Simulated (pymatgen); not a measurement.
# Powder pattern of Ti₅Si₃

Ti₅Si₃ in the hexagonal space group P6₃/mcm, with a = 7.465 Å and c = 5.162 Å. The X-ray powder pattern was calculated from the crystal structure from 10° to 75° for Cu Kα radiation (1.5418 Å) (kinematic theory, neutral, spherical atoms, the atoms at rest). Only the 25 strongest lines are included.

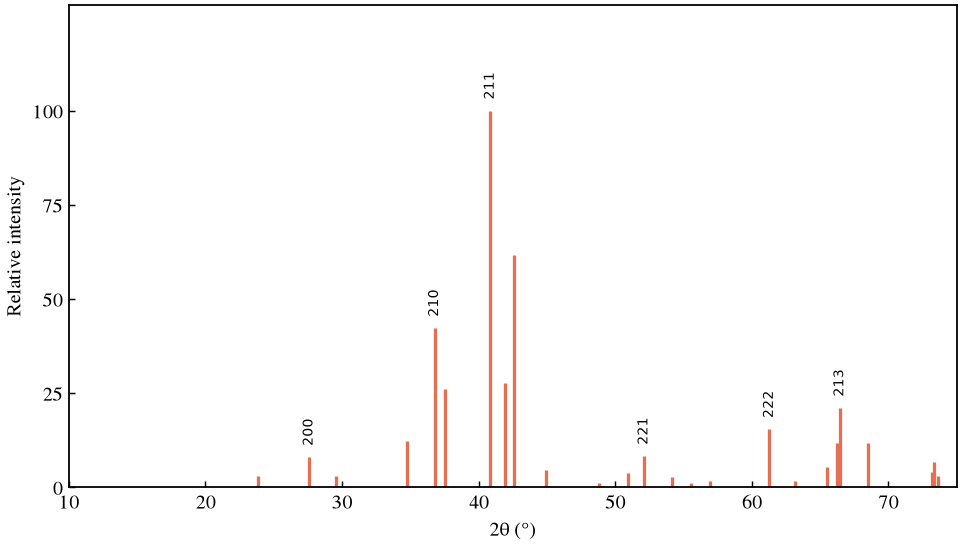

The highest line, (211), stands at 2θ = 40.86° (d = 2.209 Å). The next strongest, (112) at 42.59°, reaches 62 % of it. Beyond 49° no line exceeds 22 %; atomic scattering factors for X-rays fall with angle. The first line, (110) at 23.84°, comes from the widest-spaced planes that reflect noticeably, 3.732 Å apart.

The nine strongest lines:

```
2θ (°)  d (Å)  hkl  planes  relative intensity
 34.76  2.581  002       2                  12
 36.78  2.443  210      12                  42
 37.52  2.397  102      12                  26
 40.86  2.209  211      24                 100
 41.92  2.155  300       6                  28
 42.59  2.123  112      12                  62
 61.30  1.512  222      12                  15
 66.25  1.411  410      12                  12
 66.46  1.407  213      24                  21
```

Measured cost: 1.2 s on 1 thread of Arm Neoverse V2, shared host (pymatgen, X-ray powder pattern, Ti5Si3).
